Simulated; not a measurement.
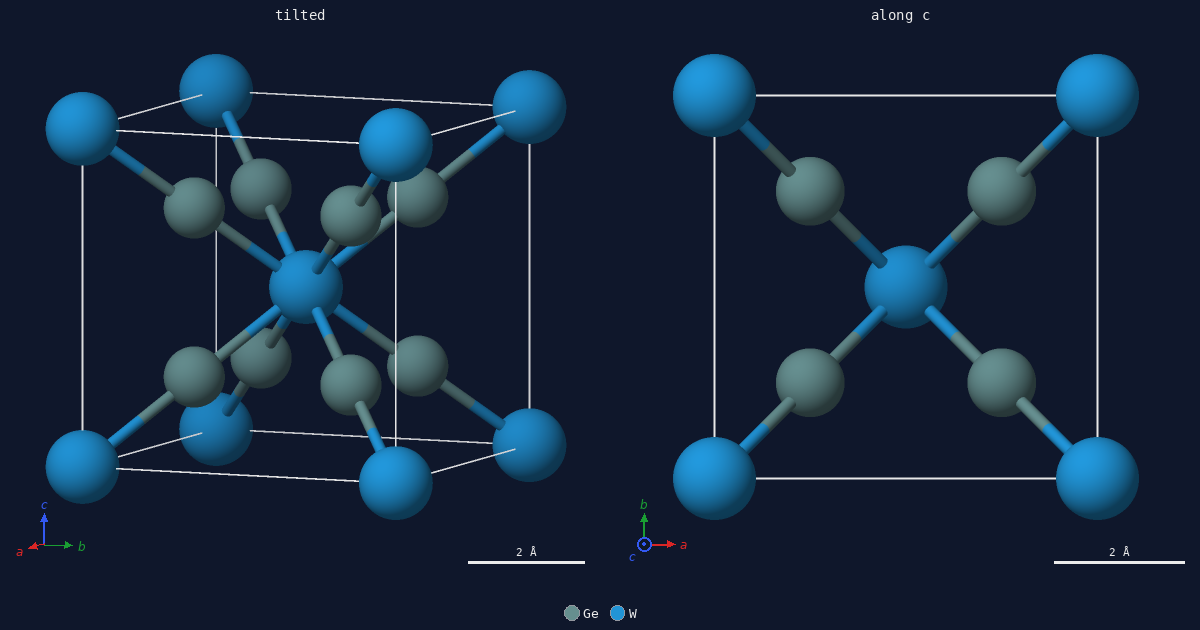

This ball-and-stick model is shown slightly off an axis and along the c axis. The frame is the conventional unit cell; atoms at its boundary are shown with their periodic copies. Cell: a = 5.92 Å, b = 5.92 Å, c = 5.92 Å, α = 90.00°, β = 90.00°, γ = 90.00°.

It goes back to a structure type filled with these elements by a generator (whether the compound takes this form wasn't checked). Earlier steps of the study may have refined or changed the cell and positions. The program was used for an electronic-structure calculation on it.

**What is this?**

The structure is one of Ge₄W. Space group: Im-3m (No. 229). Lattice: body-centred cubic. The cell holds 10 atoms (8 Ge, 2 W), Z = 2. Each Ge has two W in a linear arrangement at about 2.6 Å. W is coordinated by eight Ge in a cubic arrangement at about 2.6 Å. The bonds build a three-dimensional framework.

Method used: DFT PBE, scalar-relativistic, plane waves, PAW. It ran with E_cut = 420 eV, k-points about 0.15 Å⁻¹ apart, Gaussian smearing of 0.1 eV, no spin polarisation.

**Does it come out as a metal, or with a gap?**

A metal: bands cross the Fermi level.

**What are the atomic charges by Bader's partition?**

Ge -0.12 e; W +0.46 e.

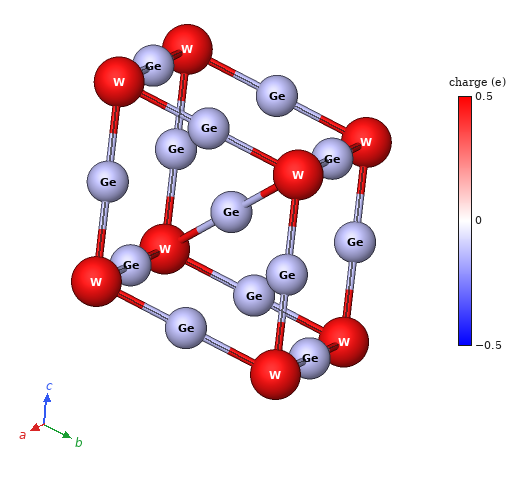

The atoms coloured by those charges. The run's cell of 5 atoms is drawn, so axes and origin can differ from the first picture.

**Can this geometry be taken as optimised?**

Yes. All forces vanish to within 0.01 eV/Å. The pressure is 0.0 GPa, close to zero.

Time and hardware: the PBE single point behind this (5 atoms in its input) took 57 s (wall time) on one thread of Intel Xeon Platinum 8375C (Ice Lake), with a peak memory of 0.68 GiB. The command was `dft run input.yaml --threads 1 --pin off --max-ram 2048MiB --backend cpu --events-out ev --progress --plain --runs-dir out`. The host was shared, and the program was a development build.
